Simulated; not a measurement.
# TiAl3: single points about a listed cell

Aim: see how energy, forces, stress and gap of TiAl3 answer to further strains and shifts, other functionals. Nothing is relaxed unless a step says so.

Program: an electronic-structure code. Level of theory: DFT PBEsol, scalar-relativistic, plane waves, PAW. These are calculated values, not measurements.

2 further runs of the same task are left out: 2 that didn't finish.

## (1) The system as given

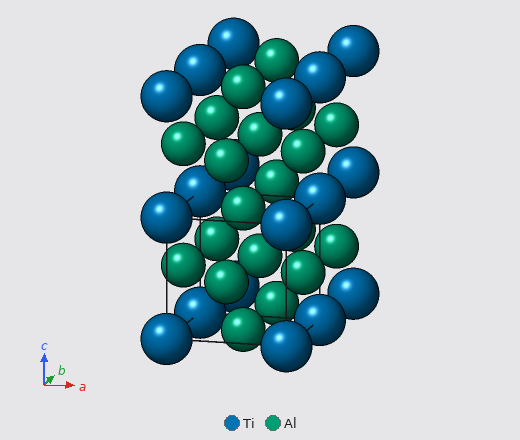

Start, viewed slightly off an axis; titanium blue, aluminium teal. 1×2×2 cells are drawn. Atoms on the faces are drawn again on the opposite ones.

Structure file:

```
Ti Al
1.0
     3.95567    0.00000    0.00000
     0.00000    3.95567    0.00000
     0.00000    0.00000    3.95567
Ti Al
1 3
Direct
  0.00000 0.00000 0.00000
  0.50000 0.50000 0.00000
  0.50000 0.00000 0.50000
  0.00000 0.50000 0.50000
```

The structure comes from the Materials Project (structure only).

## (2) A distortion of lower symmetry

Against the listed cell: strain xx, yy, zz, yz, xz, xy = +3.5, +3.5, -0.2, +1.8, +1.8, -6.0 %; atoms moved by 0.03 Å root mean square, at most 0.04 Å.

input.yaml

```yaml
crystal:
  lattice:
    - [4.0934472796, -0.237340275, 0.0695802573]
    - [-0.237340275, 4.0934472796, 0.0695802573]
    - [0.0695802573, 0.0695802573, 3.9465732061]
  atoms:
    - { symbol: Ti, position: [-0.0030772709, 0.0030772709, 0.0] }
    - { symbol: Al, position: [0.4936473002, 0.5063526998, 0.0] }
    - { symbol: Al, position: [0.5077033294, -0.0017266413, 0.5016989993] }
    - { symbol: Al, position: [0.0017266413, 0.4922966706, 0.4983010007] }
basis:
  ecutwfc: 420
kpoints:
  mp_grid: { grid: [10, 10, 10] }
hamiltonian:
  xc: pbesol
scf:
  occupations: { method: gaussian, width: 0.1 }
output:
  forces: true
  stress: true
  eigenvalues: true
```

Run with:

```console
$ dft run input.yaml --threads 1 --pin off --max-ram 1331MiB --backend cpu --events-out ev --progress --plain --runs-dir out
```

The program printed (excerpt; [...] marks lines left out):

```text
Warning: RAYON_NUM_THREADS=1 ignored (pool sized by the plan → 1); use --threads N
[...]
Pseudopotentials: kind: paw
Pseudopotential: Ti, paw, valence charge 12, recommended cutoff 420 eV (normal), Ti.paw
Pseudopotential: Al, paw, valence charge 3, recommended cutoff 420 eV (normal), Al.paw
Functional definition: PBEsol
[...]
Crystal: 4 atoms, lattice volume = 65.866 Å³
Basis set: ecut = 420 eV, 1297 PW (Γ), exchange–correlation on 60×60×54 points (8 copies of the dense FFT grid, shifted against one another)
Bands: 15, of which v1, the nominal top of the filled ones, is band 11 counted from 1 (10 counted from 0)
Symmetry: 2 space group operations
Space group: C2 (ITA 5), of the structure as read, at distance tolerance 4.0e-5 Å
k-points: 282 of 1000 (time reversal used)
[...]
SCF iter   1: F=—  HF=-4048.752668 eV  |F-HF|=—  |Δ(HF+E_count)|=         —  Δρ=4.38e-3  dr2=9.82e-3  ethr=1.77e-3  ⟨swp⟩=5.5  Hψ=24318  notcnv=0
[...]
SCF iter   6: F=-4048.750456 eV  HF=-4048.750456 eV  |F-HF|=1.45e-9  |Δ(HF+E_count)|=   1.97e-8  Δρ=2.33e-6  dr2=2.81e-9  ethr=4.76e-10  ⟨swp⟩=3.5  Hψ=12358  notcnv=0
[...]
SCF converged after 6 iterations
Free energy (F): -4048.750456 eV
[...]
E sigma→0 (E₀):  -4048.744344 eV
Entropy (-TS):   -0.012224 eV (-3.056 meV/atom)
Fermi energy:    9.593775 eV
[...]
--- Forces (eV/Å), atoms counted from 1 ---
  atom   1  Ti     0.15418918    -0.15418918    -0.00000000
  atom   2  Al     0.12519093    -0.12519093    -0.00000000
  atom   3  Al    -0.27658020     0.00280094    -0.03423253
  atom   4  Al    -0.00280094     0.27658020     0.03423253
[...]
--- Stress (GPa, compression-positive) ---
       -5.059353       5.926957      -2.566848
        5.926957      -5.059353      -2.566848
       -2.566848      -2.566848      -4.252590
  P = ⅓ Tr σ = -4.7904 GPa (-47.904 kbar)
--- Band table (eV; the first three rows and the last of 282) ---
  k-point 0: bands = ["-47.2371", "-23.6774", "-23.6370", "-23.5828", "-0.8014", "6.5440", "6.7752", "7.1917", "7.6502", "7.9590", "9.5232", "9.7663", "9.7935", "10.5529", "13.2464"]
[...]
```

Run time: 43 s. Hardware: 1 thread of an x86-64 CPU, shared host; peak memory 0.6 GiB.

## (3) A change within a subgroup

The change: strain xx, yy, zz, yz, xz, xy = -4.5, -4.5, +4.5, +0.0, +0.0, +0.0 %; atoms moved by 0.03 Å root mean square, at most 0.05 Å.

input.yaml

```yaml
crystal:
  lattice:
    - [3.7790505287, 0.0, 0.0]
    - [0.0, 3.7790505287, 0.0]
    - [0.0, 0.0, 4.1350609412]
  atoms:
    - { symbol: Ti, position: [0.0, 0.0, 0.0052261211] }
    - { symbol: Al, position: [0.5, 0.5, -0.0131043955] }
    - { symbol: Al, position: [0.5, 0.0, 0.5039391372] }
    - { symbol: Al, position: [0.0, 0.5, 0.5039391372] }
basis:
  ecutwfc: 420
kpoints:
  mp_grid: { grid: [10, 10, 10] }
hamiltonian:
  xc: pbesol
scf:
  occupations: { method: gaussian, width: 0.1 }
output:
  forces: true
  stress: true
  eigenvalues: true
```

Run with:

```console
$ dft run input.yaml --threads 1 --pin off --max-ram 1331MiB --backend cpu --events-out ev --progress --plain --runs-dir out
```

The program printed (excerpt; [...] marks lines left out):

```text
Warning: RAYON_NUM_THREADS=1 ignored (pool sized by the plan → 1); use --threads N
[...]
[... 4 set-up lines as earlier in the session ...]
[...]
Crystal: 4 atoms, lattice volume = 59.054 Å³
Basis set: ecut = 420 eV, 1149 PW (Γ), exchange–correlation on 54×54×60 points (8 copies of the dense FFT grid, shifted against one another)
Bands: 15, of which v1, the nominal top of the filled ones, is band 11 counted from 1 (10 counted from 0)
Symmetry: 8 space group operations
Space group: P4mm (ITA 99), of the structure as read, at distance tolerance 3.9e-5 Å
k-points: 126 of 1000 (time reversal used)
[...]
SCF converged after 6 iterations
Free energy (F): -4048.860378 eV
[...]
E sigma→0 (E₀):  -4048.854286 eV
Entropy (-TS):   -0.012184 eV (-3.046 meV/atom)
Fermi energy:    10.903225 eV
[...]
--- Forces (eV/Å), atoms counted from 1 ---
  atom   1  Ti    -0.00000000     0.00000000    -0.05238534
  atom   2  Al    -0.00000000     0.00000000     0.42161961
  atom   3  Al     0.00000000     0.00000000    -0.18461855
  atom   4  Al     0.00000000     0.00000000    -0.18461855
[...]
--- Stress (GPa, compression-positive) ---
        9.937868       0.000000       0.000000
        0.000000       9.937868       0.000000
        0.000000       0.000000      -2.115914
  P = ⅓ Tr σ = 5.9199 GPa (59.199 kbar)
--- Band table (eV; the first three rows and the last of 126) ---
  k-point 0: bands = ["-45.6495", "-22.1252", "-22.0491", "-22.0491", "-0.1222", "7.2884", "7.9176", "8.1516", "9.2618", "9.2618", "11.0591", "11.0591", "11.2690", "11.6125", "15.2456"]
[...]
```

Run time: 25 s. Hardware: 1 thread of an x86-64 CPU, shared host; peak memory 0.44 GiB.

## (4) Another functional, on a distorted cell: LDA

The change: strain xx, yy, zz, yz, xz, xy = +2.4, +2.4, +2.4, +0.0, +0.0, +0.0 %.

input.yaml

```yaml
crystal:
  lattice:
    - [4.051438051, 0.0, 0.0]
    - [0.0, 4.051438051, 0.0]
    - [0.0, 0.0, 4.051438051]
  atoms:
    - { symbol: Ti, position: [0.0, 0.0, 0.0] }
    - { symbol: Al, position: [0.5, 0.5, 0.0] }
    - { symbol: Al, position: [0.5, 0.0, 0.5] }
    - { symbol: Al, position: [0.0, 0.5, 0.5] }
basis:
  ecutwfc: 420
kpoints:
  mp_grid: { grid: [10, 10, 10] }
hamiltonian:
  xc: lda
scf:
  occupations: { method: gaussian, width: 0.1 }
output:
  forces: true
  stress: true
  eigenvalues: true
  populations: true
```

Run with:

```console
$ dft run input.yaml --threads 1 --pin off --max-ram 1331MiB --backend cpu --events-out ev --progress --plain --runs-dir out
```

The program printed (excerpt; [...] marks lines left out):

```text
Warning: RAYON_NUM_THREADS=1 ignored (pool sized by the plan → 1); use --threads N
[...]
[... 3 set-up lines as earlier in the session ...]
Functional definition: SPW92
[...]
Crystal: 4 atoms, lattice volume = 66.501 Å³
Basis set: ecut = 420 eV, 1309 PW (Γ)
Bands: 15, of which v1, the nominal top of the filled ones, is band 11 counted from 1 (10 counted from 0)
Symmetry: 48 space group operations
Space group: Pm-3m (ITA 221), of the structure as read, at distance tolerance 4.1e-5 Å
k-points: 56 of 1000
[...]
SCF iter   1: F=—  HF=-3990.292077 eV  |F-HF|=—  |Δ(HF+E_count)|=         —  Δρ=5.20e-3  dr2=3.48e-2  ethr=1.77e-3  ⟨swp⟩=5.5  Hψ=4795  notcnv=0
[...]
Free energy (F): -3990.286654 eV
[...]
E sigma→0 (E₀):  -3990.280639 eV
Entropy (-TS):   -0.012031 eV (-3.008 meV/atom)
Fermi energy:    9.391368 eV
[...]
--- Forces (eV/Å), atoms counted from 1 ---
  atom   1  Ti     0.00000000     0.00000000    -0.00000000
  atom   2  Al     0.00000000    -0.00000000     0.00000000
  atom   3  Al     0.00000000    -0.00000000    -0.00000000
  atom   4  Al     0.00000000    -0.00000000     0.00000000
[...]
--- Stress (GPa, compression-positive) ---
      -10.006190       0.000000       0.000000
        0.000000     -10.006190       0.000000
        0.000000       0.000000     -10.006190
  P = ⅓ Tr σ = -10.0062 GPa (-100.062 kbar)
--- Band table (eV; the first three rows and the last of 56) ---
  k-point 0: bands = ["-47.1386", "-23.7332", "-23.7332", "-23.7332", "-0.9858", "6.4066", "6.4066", "7.3187", "7.3187", "7.3187", "9.5294", "9.5294", "9.5294", "10.1799", "12.8615"]
[...]
--- Löwdin populations: 4 sites ---
  site symbol       q [e]
     0     Ti     11.5186
     1     Al      3.1154
     2     Al      3.1154
     3     Al      3.1154
  spilling = 0.006436 (of n_electrons = 21.000000)
```

Wall time 8 s (1 thread of an x86-64 CPU, shared host); peak memory 0.35 GiB.

Per atom:

```csv
atom,Löwdin electrons
Ti1,11.52
Al2,3.12
Al3,3.12
Al4,3.12
```

## (5) A distortion of lower symmetry

Against the listed cell: strain xx, yy, zz, yz, xz, xy = -3.8, -3.8, -3.8, -2.0, -2.0, -2.0 %.

input.yaml

```yaml
crystal:
  lattice:
    - [3.8044063814, -0.079113425, -0.079113425]
    - [-0.079113425, 3.8044063814, -0.079113425]
    - [-0.079113425, -0.079113425, 3.8044063814]
  atoms:
    - { symbol: Ti, position: [0.0, 0.0, 0.0] }
    - { symbol: Al, position: [0.5, 0.5, 0.0] }
    - { symbol: Al, position: [0.5, 0.0, 0.5] }
    - { symbol: Al, position: [0.0, 0.5, 0.5] }
basis:
  ecutwfc: 420
kpoints:
  mp_grid: { grid: [9, 9, 9] }
hamiltonian:
  xc: pbesol
scf:
  occupations: { method: gaussian, width: 0.1 }
output:
  forces: true
  stress: true
  eigenvalues: true
```

Run with:

```console
$ dft run input.yaml --threads 1 --pin off --max-ram 1331MiB --backend cpu --events-out ev --progress --plain --runs-dir out
```

The program printed (excerpt; [...] marks lines left out):

```text
Warning: RAYON_NUM_THREADS=1 ignored (pool sized by the plan → 1); use --threads N
[...]
[... 4 set-up lines as earlier in the session ...]
[...]
Crystal: 4 atoms, lattice volume = 54.991 Å³
Basis set: ecut = 420 eV, 1069 PW (Γ), exchange–correlation on 54×54×54 points (8 copies of the dense FFT grid, shifted against one another)
Bands: 15, of which v1, the nominal top of the filled ones, is band 11 counted from 1 (10 counted from 0)
Symmetry: 12 space group operations
Space group: R-3m (ITA 166), of the structure as read, at distance tolerance 3.8e-5 Å
k-points: 85 of 729
[...]
SCF iter   1: F=—  HF=-4048.655107 eV  |F-HF|=—  |Δ(HF+E_count)|=         —  Δρ=3.83e-3  dr2=7.30e-3  ethr=1.77e-3  ⟨swp⟩=5.6  Hψ=7512  notcnv=0
[...]
SCF iter   6: F=-4048.652280 eV  HF=-4048.652280 eV  |F-HF|=4.97e-10  |Δ(HF+E_count)|=   1.36e-8  Δρ=1.52e-6  dr2=1.04e-9  ethr=2.20e-10  ⟨swp⟩=2.5  Hψ=4334  notcnv=0
[...]
SCF converged after 6 iterations
Free energy (F): -4048.652280 eV
[...]
E sigma→0 (E₀):  -4048.648041 eV
Entropy (-TS):   -0.008477 eV (-2.119 meV/atom)
Fermi energy:    11.907680 eV
[...]
--- Forces (eV/Å), atoms counted from 1 ---
  atom   1  Ti    -0.00000000    -0.00000000    -0.00000000
  atom   2  Al    -0.00000000     0.00000000     0.00000000
  atom   3  Al     0.00000000     0.00000000     0.00000000
  atom   4  Al     0.00000000    -0.00000000     0.00000000
[...]
--- Stress (GPa, compression-positive) ---
       16.522566       5.132659       5.132659
        5.132659      16.522566       5.132659
        5.132659       5.132659      16.522566
  P = ⅓ Tr σ = 16.5226 GPa (165.226 kbar)
--- Band table (eV; the first three rows and the last of 85) ---
  k-point 0: bands = ["-44.5170", "-20.9792", "-20.9792", "-20.9578", "0.3856", "8.5297", "8.5297", "9.5594", "9.5594", "9.9210", "11.9185", "12.0192", "12.0192", "12.6217", "16.9459"]
[...]
```

It took 8.4 s on 1 thread of an x86-64 CPU, shared host; peak memory 0.38 GiB.

## (6) A further run, with the input changed

Edit input.yaml of step 5 so:

```diff
@@ -18,5 +18,7 @@
   occupations: { method: gaussian, width: 0.1 }
+  mixing: { algorithm: anderson, beta: 0.005, ndim: 1 }
+  max_iter: 75
 output:
   forces: true
+  eigenvalues: true
   stress: true
-  eigenvalues: true
```

Run with:

```console
$ dft run input.yaml --threads 1 --pin off --max-ram 1331MiB --backend cpu --events-out ev --progress --plain --runs-dir out
```

The program printed (excerpt; [...] marks lines left out):

```text
Warning: RAYON_NUM_THREADS=1 ignored (pool sized by the plan → 1); use --threads N
[...]
[... 4 set-up lines as earlier in the session ...]
[...]
Crystal: 4 atoms, lattice volume = 54.991 Å³
Basis set: ecut = 420 eV, 1069 PW (Γ), exchange–correlation on 54×54×54 points (8 copies of the dense FFT grid, shifted against one another)
Bands: 15, of which v1, the nominal top of the filled ones, is band 11 counted from 1 (10 counted from 0)
[... 2 set-up lines as earlier in the session ...]
k-points: 85 of 729
[...]
SCF iter   1: F=—  HF=-4048.655107 eV  |F-HF|=—  |Δ(HF+E_count)|=         —  Δρ=3.83e-3  dr2=7.30e-3  ethr=1.77e-3  ⟨swp⟩=5.6  Hψ=7512  notcnv=0
[...]
SCF iter  35: F=-4048.652280 eV  HF=-4048.652280 eV  |F-HF|=1.09e-8  |Δ(HF+E_count)|=  1.14e-11  Δρ=5.14e-6  dr2=1.14e-8  ethr=5.44e-11  ⟨swp⟩=1.6  Hψ=4418  notcnv=0
[...]
SCF converged after 35 iterations
Free energy (F): -4048.652280 eV
[...]
E sigma→0 (E₀):  -4048.648041 eV
Entropy (-TS):   -0.008477 eV (-2.119 meV/atom)
Fermi energy:    11.907687 eV
[...]
--- Forces (eV/Å), atoms counted from 1 ---
  atom   1  Ti     0.00000000     0.00000000     0.00000000
  atom   2  Al     0.00000000    -0.00000000     0.00000000
  atom   3  Al     0.00000000     0.00000000    -0.00000000
  atom   4  Al     0.00000000     0.00000000     0.00000000
[...]
--- Stress (GPa, compression-positive) ---
       16.522673       5.132661       5.132661
        5.132661      16.522673       5.132661
        5.132661       5.132661      16.522673
  P = ⅓ Tr σ = 16.5227 GPa (165.227 kbar)
--- Band table (eV; the first three rows and the last of 85) ---
  k-point 0: bands = ["-44.5170", "-20.9792", "-20.9792", "-20.9577", "0.3856", "8.5297", "8.5297", "9.5594", "9.5594", "9.9210", "11.9185", "12.0192", "12.0192", "12.6217", "16.9459"]
[...]
```

Wall time 39 s (1 thread of an x86-64 CPU, shared host); peak memory 0.46 GiB.

## (7) Checking the result

The run converged and reported no error. That alone doesn't make the input a sound one.

In the input, scf.mixing.algorithm is anderson; scf.mixing.beta is 0.005; scf.mixing.ndim is 1. The risk: mixing too weak. The residual crept for many cycles and then fell at once, which so weak a step can't do by itself: the program changed its mixing. Several mixing settings were changed at once, so this run can't tell how much each is to blame.

To undo it: delete scf.mixing.algorithm, scf.mixing.beta and scf.mixing.ndim (the default then holds).

```csv
run,ending,energy change,pressure (GPa),gap (eV),force (eV/Å),cycles,time
step 5,converged,0,16.5,0.00,0.00,6,8.4 s
altered,converged,0.0 meV/atom,16.5,0.00,0.00,35,39 s
```

With the changed mixing the energy agrees within 0.5 meV/atom. Cost: 35 SCF cycles against 6, 39 s against 8.4 s.

## (8) Functional and cell changed: r2SCAN

What differs from the listed cell: strain xx, yy, zz, yz, xz, xy = +2.0, +2.0, +2.0, +0.0, +0.0, +0.0 %.

input.yaml

```yaml
crystal:
  lattice:
    - [4.0364856136, 0.0, 0.0]
    - [0.0, 4.0364856136, 0.0]
    - [0.0, 0.0, 4.0364856136]
  atoms:
    - { symbol: Ti, position: [0.0, 0.0, 0.0] }
    - { symbol: Al, position: [0.5, 0.5, 0.0] }
    - { symbol: Al, position: [0.5, 0.0, 0.5] }
    - { symbol: Al, position: [0.0, 0.5, 0.5] }
basis:
  ecutwfc: 500
kpoints:
  mp_grid: { grid: [10, 10, 10] }
hamiltonian:
  xc: r2scan
scf:
  occupations: { method: gaussian, width: 0.1 }
output:
  forces: true
  stress: true
  eigenvalues: true
```

Run with:

```console
$ dft run input.yaml --threads 1 --pin off --max-ram 1331MiB --backend cpu --events-out ev --progress --plain --runs-dir out
```

The program printed (excerpt; [...] marks lines left out):

```text
Warning: RAYON_NUM_THREADS=1 ignored (pool sized by the plan → 1); use --threads N
[...]
[... 1 set-up line as earlier in the session ...]
Pseudopotential: Ti, paw, valence charge 12, recommended cutoff 500 eV (meta_gga), Ti.paw
Pseudopotential: Al, paw, valence charge 3, recommended cutoff 500 eV (meta_gga), Al.paw
Functional definition: r2SCAN
[...]
Crystal: 4 atoms, lattice volume = 65.767 Å³
Basis set: ecut = 500 eV, 1743 PW (Γ), exchange–correlation on 120×120×120 points (64 copies of the dense FFT grid, shifted against one another)
Bands: 15, of which v1, the nominal top of the filled ones, is band 11 counted from 1 (10 counted from 0)
[... 1 set-up line as earlier in the session ...]
Space group: Pm-3m (ITA 221), of the structure as read, at distance tolerance 4.0e-5 Å
k-points: 56 of 1000
[...]
SCF iter   7: F=-4127.179740 eV  HF=-4127.179740 eV  |F-HF|=3.85e-9  |Δ(HF+E_count)|=   1.31e-7  Δρ=7.50e-6  dr2=4.75e-8  dr2_τ=2.02e-9  ethr=4.76e-10  ⟨swp⟩=5.3  Hψ=3684  notcnv=0
[...]
SCF converged after 7 iterations
Free energy (F): -4127.179740 eV
[...]
E sigma→0 (E₀):  -4127.174338 eV
Entropy (-TS):   -0.010805 eV (-2.701 meV/atom)
Fermi energy:    9.821713 eV
[...]
--- Forces (eV/Å), atoms counted from 1 ---
  atom   1  Ti    -0.00000000     0.00000000     0.00000000
  atom   2  Al     0.00000000    -0.00000000     0.00000000
  atom   3  Al    -0.00000000    -0.00000000     0.00000000
  atom   4  Al     0.00000000     0.00000000     0.00000000
[...]
--- Stress (GPa, compression-positive) ---
       -6.231038      -0.000000       0.000000
       -0.000000      -6.231038       0.000000
        0.000000       0.000000      -6.231038
  P = ⅓ Tr σ = -6.2310 GPa (-62.310 kbar)
--- Band table (eV; the first three rows and the last of 56) ---
  k-point 0: bands = ["-49.7065", "-24.9397", "-24.9397", "-24.9397", "-1.3322", "6.7260", "6.7260", "7.4645", "7.4645", "7.4645", "9.9430", "9.9430", "9.9430", "10.5163", "13.8853"]
[...]
```

Run time: 13 s. Hardware: 1 thread of an x86-64 CPU, shared host; peak memory 0.5 GiB.

## (9) A further run, with the input changed

Edit input.yaml of step 8 so:

```diff
@@ -17,6 +17,7 @@
 scf:
-  occupations: { method: gaussian, width: 0.1 }
+  occupations: { method: fixed }
+  max_iter: 75
 output:
   forces: true
+  eigenvalues: true
   stress: true
-  eigenvalues: true
```

Run with:

```console
$ dft run input.yaml --threads 1 --pin off --max-ram 1331MiB --backend cpu --events-out ev --progress --plain --runs-dir out
```

The program printed:

```text
Error: inconsistent input (scf.occupations.method, magnetization): a σ = 0 step fill (method: fixed, or a smearing width below the step floor) cannot realise an odd electron count (21) without a locked total moment — the per-k integer fill puts the same N_el/2 bands in each spin channel; set magnetization.spin_polarized: true with magnetization.spin_locking.lock_magnetization: hard and an odd magnetization.initial_magnetization (the unpaired electron then fills one channel), or use a smearing method with a finite width, such as fermi_dirac
```

Wall time 0.32 s (1 thread, shared host); peak memory 0.09 GiB.

## (10) Diagnosis

The program refused the input before any cycle. The line that matters: «inconsistent input (scf.occupations.method, magnetization): a σ = 0 step fill (method: fixed, or a smearing width below the step floor) cannot realise an odd electron count (21) without a locked total moment ...»

In the input, scf.occupations.method is fixed. Fixed occupations fill the same number of bands at every k-point, which holds only for a system with a gap.

What to do: set scf.occupations.method to gaussian.

## (11) Summary of results

```
step                                          case  energy (meV/atom)  pressure (GPa)  largest force (eV/Å)  gap on the mesh (eV)
   2                a distortion of lower symmetry               +0.0            -4.8                  0.28                  0.00
   3                    a change within a subgroup              -27.5             5.9                  0.42                  0.00
   4  another functional, on a distorted cell: LDA                n/a           -10.0                  0.00                  0.00
   5                a distortion of lower symmetry             +24.1*            16.5                  0.00                  0.00
   8           functional and cell changed: r2SCAN                n/a            -6.2                  0.00                  0.00
```

Energies are counted from step 2, with the smearing taken to zero; a star marks another k mesh, which can shift energies by itself, so starred rows don't rank against the others. Other atoms or functionals have another zero of energy (n/a). A gap of 0.00 means none on the mesh at this level.

**Reading.** Among the distorted cells of the listed formula and level the largest force, 0.42 eV/Å, acts on Al2 in step 3. The distorted cells of the listed formula and level show no gap on the mesh.
